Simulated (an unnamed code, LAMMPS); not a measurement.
# An extra electron or hole in amorphous 59Ga2O3-41P2O5 (mol %) (192 atoms): runs compared

Aim: add and remove one electron in amorphous 59Ga2O3-41P2O5 (mol %) (192 atoms), with atoms held and relaxed, and read trapping energy and localisation.

Computed with the unnamed code: Kohn-Sham DFT, r2SCAN, PAW (set soft_1), plane waves.

### 1. The cell as built

The cell holds 192 atoms: 39 Ga, 27 P and 126 O. Its edges and angles: a = 13.261 Å, b = 13.261 Å, c = 13.261 Å, α = 90.0°, β = 90.0°, γ = 90.0°. 192 atoms (39 Fe, 27 P, 126 O) placed at random at 3.33 g/cm³, melted at 5000 K for 10 ps at fixed volume with the Morse and Coulomb pair potential with partial charges (Pedone, Malavasi, Menziani, Cormack and Segre, J. Phys. Chem. B 110, 11780 (2006)). Quenched from 5000 K to 300 K at 100 K/ps and fixed volume, held 10 ps at zero pressure, then minimised at fixed cell. Then Fe was replaced by Ga and the cell scaled by 1.005 (the potential has no terms for the new elements, so the cell is a start for a DFT relaxation).

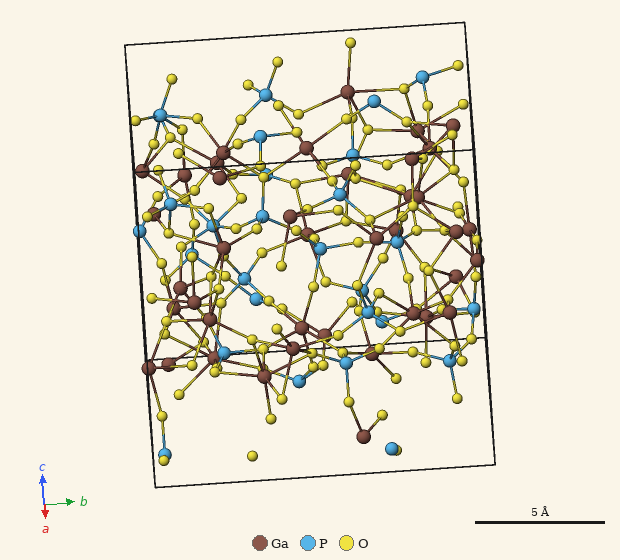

The cell as built. Bonds to atoms that aren't drawn are left out. Some periodic images of atoms are drawn too.

What the set-up can't give: The quench rate of 100 K/ps is many orders above laboratory rates, so the cell is likely richer in defects and strain than a real sample. The starting topology of bonds comes from the classical model, and needn't be the one that DFT or experiment would give. Sampling is at Γ alone, for a cell whose shortest periodic width is 13 Å.

### 2. The reference run

The reference is a single point at the end of the relaxation.

The charged cells start from the geometry of this run, on a uniform background, with spin and a narrow Fermi–Dirac smearing.

Its input, with most atom lines left out:

```yaml
crystal:
  lattice:
    - [13.26072, 0.0, 0.0]
    - [0.0, 13.26072, 0.0]
    - [0.0, 0.0, 13.26072]
  atoms:
    - { symbol: Ga, position: [0.78866, 0.19641, 0.42389] }
    - { symbol: Ga, position: [0.14959, 0.04131, 0.07126] }
    - { symbol: Ga, position: [0.85045, 0.81098, 0.91799] }
    - { symbol: Ga, position: [0.68355, 0.80914, 0.72699] }
    - { symbol: Ga, position: [0.23401, 0.81514, 0.61551] }
    - { symbol: Ga, position: [0.15325, 0.73149, 0.39589] }
    - { symbol: Ga, position: [0.97237, 0.72045, 0.7166] }
    [... atom lines 8 to 192 left out ...]
kpoints:
  mp_grid: { grid: [1, 1, 1] }
hamiltonian:
  xc: r2scan
  pseudopotentials: { kind: paw, paw: { folder: soft_1 } }
scf:
  occupations: { method: fixed }
output:
  forces: true
  stress: true
  populations: intrinsic
  dos:
    method: { smearing: { sigma: 0.15 } }
    de: 0.1
    projected: { site_lists: { Ga: [Ga], O: [O], P: [P] } }
  eigenvalues: true
  write_density: true
  write_potential: true
  volumetric_format: npy
```

| Quantity | Value |
| --- | --- |
| free energy per atom | -1250.2152 eV/atom |
| r.m.s. force component | 0.01726 eV/Å |
| pressure | -0.7467 GPa |

Filled and empty levels are parted by 3.10 eV (at Γ alone); a semilocal functional tends to put such gaps too low. In a disordered cell it changes from sample to sample, and tail or defect levels can set it.

### 3. The runs

Each row is one run, on 16 threads of Arm Neoverse V1, shared host. The free energy is the program's total, comparable only between runs with the same functional, potentials and atoms; between charge states it hangs on the program's zero of potential.

```csv
run,atoms,outcome,"ionic steps, all passes",free energy (eV),time,host memory (GiB)
Single point at the start,192,converged,-,-240023.763,68 s,8.4
Relaxation,192,cut at the time limit,37,-240041.310,25 min,8.4
Single point at the relaxed geometry,192,converged,-,-240041.310,1.7 min,8.8
"An extra electron, atoms held",192,converged,-,-240033.346,5.2 min,14
"An extra electron, atoms relaxed",192,converged,10,-240033.430,19 min,14
"An extra electron, levels at the relaxed geometry",192,converged,-,-240033.430,4.1 min,14
Neutral at the geometry of the electron,192,converged,-,-240041.215,96 s,8.9
"An extra hole, atoms held",192,cut at the time limit,-,-,10 min,14
```

In some runs the program notes that the stability of the SCF solution was not settled.

### 4. Energies and spread of the extra charge

Energies are differences within one cell and functional; the shift is the gain plus the neutral cell's energy at the new geometry, that is how much cheaper the vertical process becomes there. The spread is the participation number of the site moments (1/Σw², over the spin inside atomic spheres), with the atom that holds the largest share and the spin that the spheres hold in all.

```csv
carrier,"charged less neutral, atoms held (eV)",gain on relaxing (eV),"neutral cell at that geometry, less the reference (eV)",shift of the vertical energy (eV),"spread, atoms held","spread, relaxed"
electron,7.964,0.084,0.095,0.180,110; Ga36 4 % of 0.28 μB,57; Ga36 9 % of 0.40 μB
```

### 5. What came out

The extra electron gains 0.084 eV as the atoms relax, and its spin goes from about 110 to 57 atoms: a partial localisation as the atoms move, with the largest share on Ga36. With the atoms held, the spheres hold only 0.28 of the 0.74 μB, so the spread is read from a small part of the spin. The runs for the hole were not obtained.

Caveats: Single energies of charged cells hang on the program's zero of potential. In the spin-polarised runs the search for a state of lower energy was switched off. No distortion was seeded, so a trapped state behind a barrier can't be found. Local and semilocal functionals favour spread-out charges, so trapping can be missed. Charged cells carry a uniform background, with no correction for images.

The DFT runs together took 68 min of wall time.

[Logs are printed without paths, hosts, clocks, repeated set-up lines and the standing remarks that a program may print on its own settings, such as how far it seeks lower states.]

[Hosts, paths, dates, database ids (printed as entryN), source tags and the programs' standing remarks are cut or masked in the printed files.]
